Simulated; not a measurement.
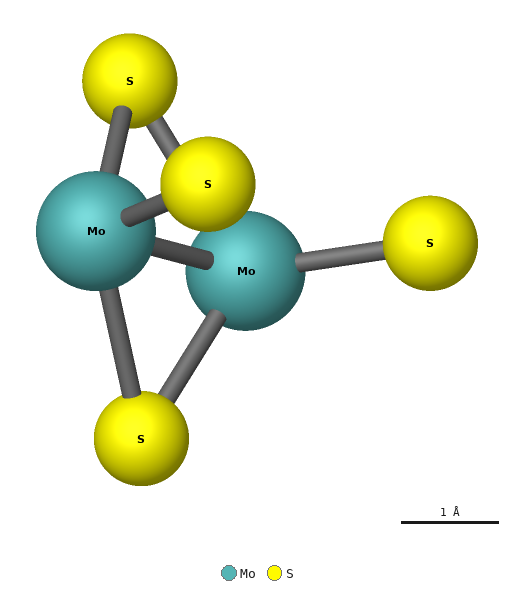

*The structure as given in the input (ball-and-stick view, seen at a tilt). Sticks mark near contacts.*

# Geometry relaxation of Mo₂S₄

- system: Mo₂S₄, multiplicity 3
- method: UKS PBE0-D4/def2-SVP

The geometry: PBE0-D4/def2-SVP start. Figures and captions count atoms from 1; the log counts them from 0 in places.

**Log**
```
Functional definition: PBE0
  name "PBE0"
  cite "Adamo & Barone, J. Chem. Phys. 110, 6158 (1999) doi:10.1063/1.478522"
  cite "Perdew, Burke & Ernzerhof, Phys. Rev. Lett. 77, 3865 (1996) doi:10.1103/PhysRevLett.77.3865"
  parent pbe
  parameter a = 0.25
  parameter kappa = 0.804
  parameter beta = 0.06672455060314922
  exchange = (1 - a)*pbe_x(kappa = kappa, mu = beta*pi^2/3) + a*exact_x
  correlation = pbe_c(beta = beta)
these checks for a lower state are left out or cut short: stability, starts, cluster_reference, orbital_swaps, neighbouring_geometries, increment
1413 factors; integrals over basis functions are off by at most 2.3e-4 eV
mean field evaluation 1: about -47022.9847 eV, gradient 3.2e1 eV
mean field evaluation 2: about -46996.8170 eV, gradient 7.9e1 eV
mean field evaluation 4: about -47027.6375 eV, gradient 4.6e0 eV
mean field evaluation 8: about -47027.7950 eV, gradient 2.5e-1 eV
mean field evaluation 16: about -47027.9236 eV, gradient 3.2e-2 eV
mean field -47027.96760412 eV, -1728.2459327501 hartree, gradient 3.0e-6 eV, S^2 2.023199; 0 other end points of the search recorded, 0 dependent functions left out
the calculation of the forces begins
reference -47027.96764926 eV, -1728.2459344089 hartree; 47, 45 occupied and 87, 89 virtual orbitals, 1413 factors
relax step   1: F+E_penalty+E_count = -47028.40826835 eV  Δ(F+E_penalty+E_count) = +0.000e0 eV  max|allowed force component| = 3.558e0 eV/Å  Δτ_max = 0.0000 Å  (77 SCF iters, accepted)
these checks for a lower state are left out or cut short: stability, starts, cluster_reference, orbital_swaps, neighbouring_geometries, increment
1413 factors; integrals over basis functions are off by at most 2.5e-4 eV
mean field evaluation 32: about -47027.5938 eV, gradient 2.1e1 eV
mean field -47028.32424528 eV, -1728.2590390711 hartree, gradient 4.1e-6 eV, S^2 2.081969; 0 other end points of the search recorded, 0 dependent functions left out
the calculation of the forces begins
reference -47028.32429102 eV, -1728.2590407518 hartree; 47, 45 occupied and 87, 89 virtual orbitals, 1413 factors
relax step   2: F+E_penalty+E_count = -47028.76763582 eV  Δ(F+E_penalty+E_count) = -3.594e-1 eV  max|allowed force component| = 7.337e-1 eV/Å  Δτ_max = 0.1950 Å  (55 SCF iters, accepted)
these checks for a lower state are left out or cut short: stability, starts, cluster_reference, orbital_swaps, neighbouring_geometries, increment
1413 factors; integrals over basis functions are off by at most 2.5e-4 eV
mean field -47028.38489086 eV, -1728.2612677550 hartree, gradient 2.5e-6 eV, S^2 2.087617; 0 other end points of the search recorded, 0 dependent functions left out
the calculation of the forces begins
reference -47028.38493663 eV, -1728.2612694370 hartree; 47, 45 occupied and 87, 89 virtual orbitals, 1413 factors
relax step   3: F+E_penalty+E_count = -47028.82742388 eV  Δ(F+E_penalty+E_count) = -5.979e-2 eV  max|allowed force component| = 2.997e-1 eV/Å  Δτ_max = 0.0609 Å  (45 SCF iters, accepted)
these checks for a lower state are left out or cut short: stability, starts, cluster_reference, orbital_swaps, neighbouring_geometries, increment
1413 factors; integrals over basis functions are off by at most 2.6e-4 eV
mean field -47028.42704364 eV, -1728.2628168411 hartree, gradient 2.5e-6 eV, S^2 2.110593; 0 other end points of the search recorded, 0 dependent functions left out
the calculation of the forces begins
reference -47028.42708958 eV, -1728.2628185291 hartree; 47, 45 occupied and 87, 89 virtual orbitals, 1413 factors
relax step   4: F+E_penalty+E_count = -47028.86723557 eV  Δ(F+E_penalty+E_count) = -3.981e-2 eV  max|allowed force component| = 2.298e-1 eV/Å  Δτ_max = 0.1386 Å  (46 SCF iters, accepted)
these checks for a lower state are left out or cut short: stability, starts, cluster_reference, orbital_swaps, neighbouring_geometries, increment
1413 factors; integrals over basis functions are off by at most 2.6e-4 eV
mean field evaluation 64: about -47028.4441 eV, gradient 3.1e-1 eV
mean field -47028.44724002 eV, -1728.2635590443 hartree, gradient 2.4e-6 eV, S^2 2.124044; 0 other end points of the search recorded, 0 dependent functions left out
the calculation of the forces begins
reference -47028.44728620 eV, -1728.2635607412 hartree; 47, 45 occupied and 87, 89 virtual orbitals, 1413 factors
relax step   5: F+E_penalty+E_count = -47028.88261368 eV  Δ(F+E_penalty+E_count) = -1.538e-2 eV  max|allowed force component| = 2.362e-1 eV/Å  Δτ_max = 0.1023 Å  (41 SCF iters, accepted)
these checks for a lower state are left out or cut short: stability, starts, cluster_reference, orbital_swaps, neighbouring_geometries, increment
1413 factors; integrals over basis functions are off by at most 2.6e-4 eV
mean field -47028.45564368 eV, -1728.2638678729 hartree, gradient 2.8e-6 eV, S^2 2.143193; 0 other end points of the search recorded, 0 dependent functions left out
the calculation of the forces begins
reference -47028.45569007 eV, -1728.2638695779 hartree; 47, 45 occupied and 87, 89 virtual orbitals, 1413 factors
relax step   6: F+E_penalty+E_count = -47028.88794525 eV  Δ(F+E_penalty+E_count) = -5.332e-3 eV  max|allowed force component| = 4.818e-2 eV/Å  Δτ_max = 0.0769 Å  (43 SCF iters, accepted)
these checks for a lower state are left out or cut short: stability, starts, cluster_reference, orbital_swaps, neighbouring_geometries, increment
1413 factors; integrals over basis functions are off by at most 2.6e-4 eV
mean field -47028.45706083 eV, -1728.2639199526 hartree, gradient 5.6e-6 eV, S^2 2.146746; 0 other end points of the search recorded, 0 dependent functions left out
the calculation of the forces begins
reference -47028.45710730 eV, -1728.2639216602 hartree; 47, 45 occupied and 87, 89 virtual orbitals, 1413 factors
relax step   7: F+E_penalty+E_count = -47028.88826094 eV  Δ(F+E_penalty+E_count) = -3.157e-4 eV  max|allowed force component| = 3.109e-2 eV/Å  Δτ_max = 0.0178 Å  (36 SCF iters, accepted)
these checks for a lower state are left out or cut short: stability, starts, cluster_reference, orbital_swaps, neighbouring_geometries, increment
1413 factors; integrals over basis functions are off by at most 2.6e-4 eV
mean field -47028.45720026 eV, -1728.2639250763 hartree, gradient 5.2e-6 eV, S^2 2.147864; 0 other end points of the search recorded, 0 dependent functions left out
the calculation of the forces begins
reference -47028.45724673 eV, -1728.2639267842 hartree; 47, 45 occupied and 87, 89 virtual orbitals, 1413 factors
relax step   8: F+E_penalty+E_count = -47028.88830947 eV  Δ(F+E_penalty+E_count) = -4.853e-5 eV  max|allowed force component| = 8.164e-3 eV/Å  Δτ_max = 0.0043 Å  (29 SCF iters, accepted)
```

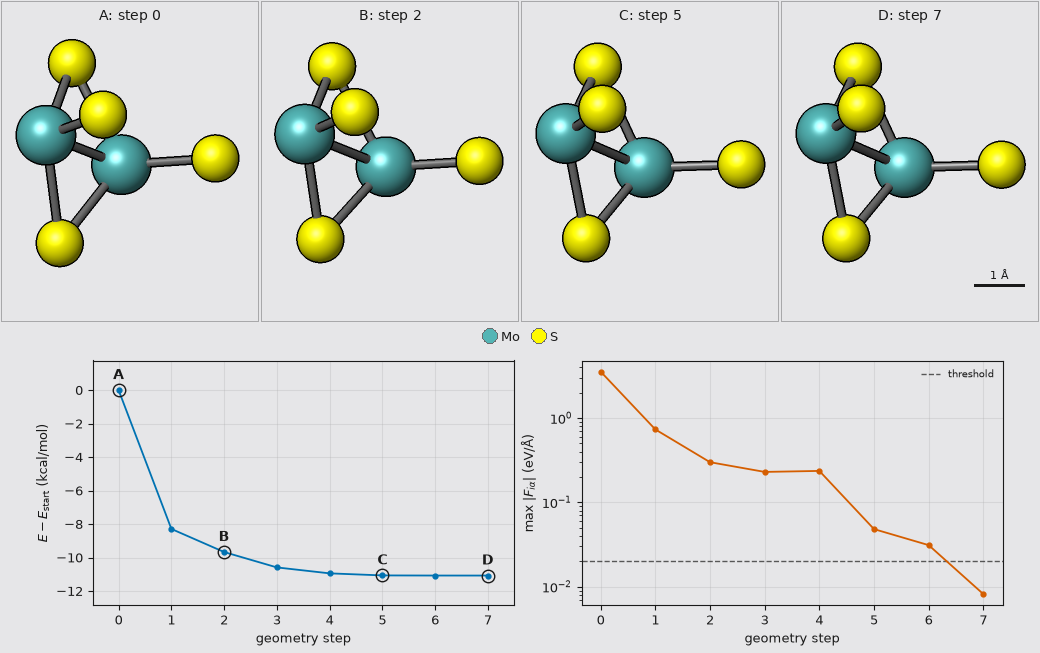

*Frames of the relaxation (ball-and-stick view, seen at a tilt) above the curves, on which the letters mark them (the first geometry is step 0 here and step 1 in the log).*

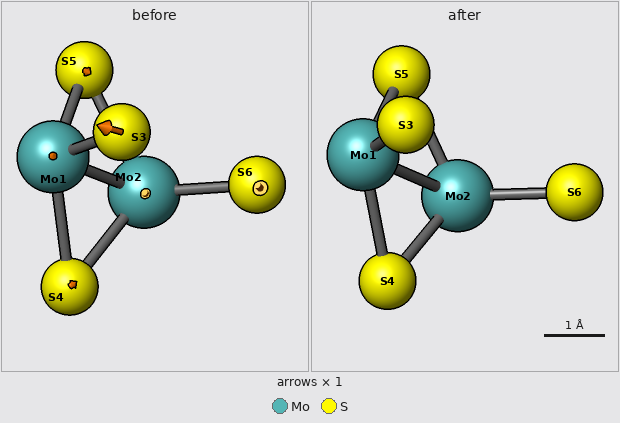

*Before (left) and after (right) the relaxation, at one scale (ball-and-stick view, seen at a tilt). The orange arrows give the displacements, at true length.*

After 7 geometry steps the energy has fallen by 11.1 kcal/mol. The largest force component goes from 3.6 to 0.0082 eV/Å. The largest move after the best rigid fit is that of S3, 0.56 Å. By element the largest moves are S 0.56 Å, Mo 0.21 Å. Distances before and after: Mo1–Mo2 2.370 → 2.661 Å, Mo2–S6 2.110 → 2.086 Å, Mo1–S4 2.301 → 2.284 Å, Mo1–S3 2.110 → 2.104 Å. Among the angles that change: Mo2–Mo1–S3 105.8° → 122.8°, Mo1–S4–Mo2 62.0° → 71.2°, S4–Mo2–S5 112.5° → 106.1°. (Atoms are counted from 1 in the order of the input.)

```
Total energy: -47028.88835594 eV, -1728.2797697554 hartree
Atom 0 at     0.387137     0.059227    -1.295640 Å, force    -0.000773    -0.003243     0.008164 eV/Å
Atom 1 at     0.161985    -0.926883     1.165213 Å, force    -0.002248     0.001951     0.003398 eV/Å
Atom 2 at    -0.487854     1.881658    -1.876976 Å, force     0.000543    -0.000503    -0.000763 eV/Å
Atom 3 at    -1.058991    -1.585706    -0.649662 Å, force     0.001988     0.003481    -0.003263 eV/Å
Atom 4 at     1.976960     0.187139     0.338519 Å, force    -0.002097     0.001096    -0.004586 eV/Å
Atom 5 at    -0.979238     0.384565     2.318544 Å, force     0.002587    -0.002781    -0.002949 eV/Å
Dipole moment:     0.340026    -0.768324     0.333762 e Å
Checks for a lower state left out: stability, starts, cluster_reference, orbital_swaps, neighbouring_geometries, increment
```

**Trajectory as extended XYZ (Å, eV, eV/Å), 8 frames, from step=1 to step=8**
```
6
Properties=species:S:1:pos:R:3:forces:R:3 step=1 energy=-47028.40827
Mo    0.4193   -0.0365   -1.2224    0.2246   0.8544  -2.2252
Mo    0.1422   -0.8026    1.0031   -0.7958  -0.6200   3.5584
S    -0.6164    1.7982   -1.3331    0.1615  -0.1936  -0.1470
S    -1.0499   -1.7379   -0.7300    0.2848   0.2340  -0.5383
S     2.1326    0.1203    0.3060   -0.0559   0.0355  -0.6489
S    -1.0277    0.6584    1.9764    0.1807  -0.3103   0.0009
6
Properties=species:S:1:pos:R:3:forces:R:3 step=2 energy=-47028.76764
Mo    0.4302   -0.0011   -1.3196   -0.0849  -0.1504   0.5314
Mo    0.1052   -0.8229    1.1529    0.3119  -0.1247  -0.7337
S    -0.5817    1.8284   -1.4933    0.0231   0.0825  -0.2187
S    -0.9722   -1.6907   -0.7457    0.0442   0.2786   0.3650
S     2.0718    0.0867    0.2451   -0.4063   0.0156   0.2182
S    -1.0534    0.5996    2.1606    0.1121  -0.1017  -0.1623
6
Properties=species:S:1:pos:R:3:forces:R:3 step=3 energy=-47028.82742
Mo    0.4126    0.0099   -1.2854    0.0070  -0.0025  -0.0163
Mo    0.1303   -0.8637    1.1492    0.1509  -0.0913  -0.2997
S    -0.5735    1.8466   -1.5509    0.0356   0.0021  -0.1128
S    -0.9998   -1.6738   -0.7206    0.0480   0.1812   0.2751
S     2.0574    0.1114    0.2745   -0.2886  -0.0152   0.1654
S    -1.0269    0.5695    2.1332    0.0472  -0.0743  -0.0116
6
Properties=species:S:1:pos:R:3:forces:R:3 step=4 energy=-47028.86724
Mo    0.4000    0.0277   -1.2787   -0.0804   0.2298  -0.1652
Mo    0.1593   -0.9207    1.1624    0.0498   0.0385  -0.2220
S    -0.5440    1.8704   -1.6842    0.1075  -0.1755  -0.0154
S    -1.0330   -1.6248   -0.6764   -0.0165  -0.0530   0.1172
S     2.0106    0.1525    0.3142   -0.0037  -0.0455   0.1214
S    -0.9928    0.4947    2.1627   -0.0567   0.0057   0.1641
6
Properties=species:S:1:pos:R:3:forces:R:3 step=5 energy=-47028.88261
Mo    0.3957    0.0390   -1.2855   -0.0709   0.2362  -0.2062
Mo    0.1639   -0.9237    1.1537   -0.0539   0.0198   0.1298
S    -0.5151    1.8755   -1.7821    0.0825  -0.1522   0.0195
S    -1.0517   -1.6020   -0.6594   -0.0243  -0.0574  -0.0066
S     1.9917    0.1752    0.3312    0.0587  -0.0090   0.0205
S    -0.9845    0.4361    2.2423    0.0079  -0.0374   0.0429
6
Properties=species:S:1:pos:R:3:forces:R:3 step=6 energy=-47028.88795
Mo    0.3899    0.0546   -1.2959   -0.0107   0.0212  -0.0054
Mo    0.1633   -0.9279    1.1631   -0.0411   0.0482   0.0397
S    -0.4935    1.8796   -1.8558    0.0056  -0.0053  -0.0078
S    -1.0569   -1.5873   -0.6506   -0.0169  -0.0287  -0.0163
S     1.9778    0.1849    0.3372    0.0370   0.0028   0.0013
S    -0.9806    0.3961    2.3019    0.0261  -0.0383  -0.0115
6
Properties=species:S:1:pos:R:3:forces:R:3 step=7 energy=-47028.88826
Mo    0.3876    0.0585   -1.2956    0.0024  -0.0030  -0.0021
Mo    0.1611   -0.9247    1.1641    0.0153  -0.0311   0.0090
S    -0.4890    1.8813   -1.8729   -0.0008   0.0027  -0.0024
S    -1.0580   -1.5872   -0.6503   -0.0043   0.0060  -0.0072
S     1.9780    0.1857    0.3379    0.0000   0.0085  -0.0058
S    -0.9797    0.3864    2.3168   -0.0127   0.0169   0.0086
6
Properties=species:S:1:pos:R:3:forces:R:3 step=8 energy=-47028.88831
Mo    0.3871    0.0592   -1.2956   -0.0008  -0.0032   0.0082
Mo    0.1620   -0.9269    1.1652   -0.0022   0.0020   0.0034
S    -0.4879    1.8817   -1.8770    0.0005  -0.0005  -0.0008
S    -1.0590   -1.5857   -0.6497    0.0020   0.0035  -0.0033
S     1.9770    0.1871    0.3385   -0.0021   0.0011  -0.0046
S    -0.9792    0.3846    2.3185    0.0026  -0.0028  -0.0029
```

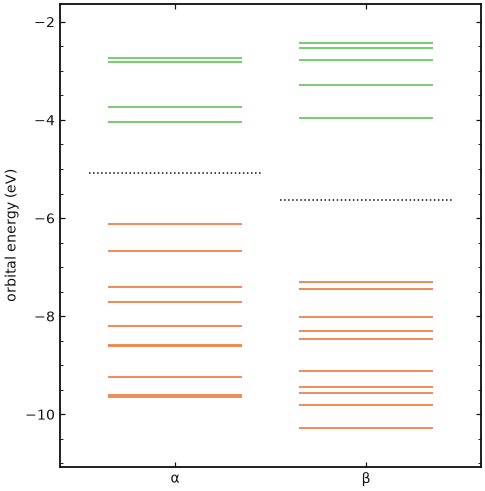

*Orbital energies near the frontier for α and β spins; the dotted line parts filled from empty levels, and levels within 0.02 eV of each other stand side by side.*

α: highest filled −6.12 eV, lowest empty −4.03 eV, 2.09 eV apart; β: highest filled −7.31 eV, lowest empty −3.97 eV, 3.34 eV apart.

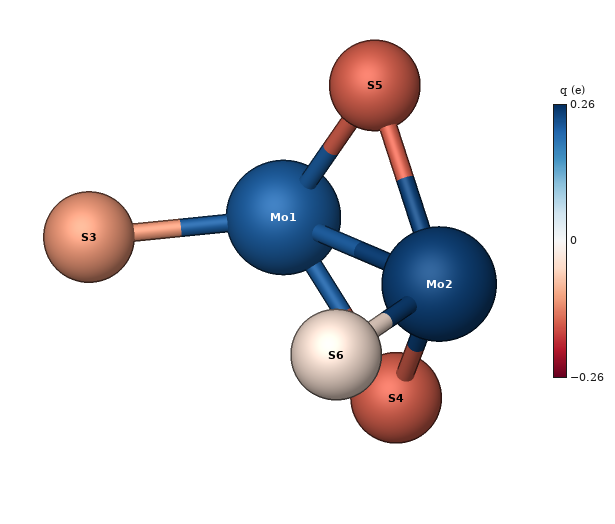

*Mulliken charges, as the colour of each atom (ball-and-stick view, seen at a tilt; atoms are numbered from 1 in the order of the input; Mulliken charges depend strongly on the basis).*

By element: Mo +0.22 to +0.24 and S −0.15 to −0.04 e.

The run was set up as follows.

**Input**
```yaml
crystal:
  periodic: [false, false, false]
  atoms:
    - {symbol: Mo, position_ang: [0.419274, -0.036452, -1.222373]}
    - {symbol: Mo, position_ang: [0.142190, -0.802649, 1.003096]}
    - {symbol: S, position_ang: [-0.616406, 1.798240, -1.333107]}
    - {symbol: S, position_ang: [-1.049938, -1.737862, -0.730018]}
    - {symbol: S, position_ang: [2.132607, 0.120332, 0.305977]}
    - {symbol: S, position_ang: [-1.027728, 0.658390, 1.976424]}
basis:
  gaussian: {orbitals: def2-SVP}
magnetization: {spin_polarized: true, initial_magnetization: 2}
hamiltonian: {xc: pbe0, dispersion: d4}
scf: {lower_state_search: "off"}
output: {orbitals: {seedname: orbitals}}
relax: {f_tol: 0.02, max_steps: 100}
```

Run as:
```bash
dft run in.yaml --threads 4 --pin off --events-out ev --progress --plain --max-ram 4787MiB
```

**Key numbers**

```json
{"quantity": "outcome", "value": "converged"}
{"quantity": "total energy", "value": "−47028.8884 eV"}
{"quantity": "mean-field energy", "value": "−47028.4572 eV"}
{"quantity": "dispersion energy", "value": "−0.4311 eV"}
{"quantity": "⟨S²⟩", "value": "2.148"}
{"quantity": "HOMO (either spin)", "value": "−6.12 eV"}
{"quantity": "LUMO (either spin)", "value": "−4.03 eV"}
{"quantity": "largest force (length of the vector) at the end", "value": "0.009 eV/Å"}
{"quantity": "dipole moment", "value": "4.34 D"}
{"quantity": "hardware", "value": "4 threads of Arm Neoverse V1, 23 GiB of memory available, shared host"}
{"quantity": "wall time", "value": "53 s (CPU time 3.4 min)"}
{"quantity": "peak memory", "value": "0.68 GiB"}
```
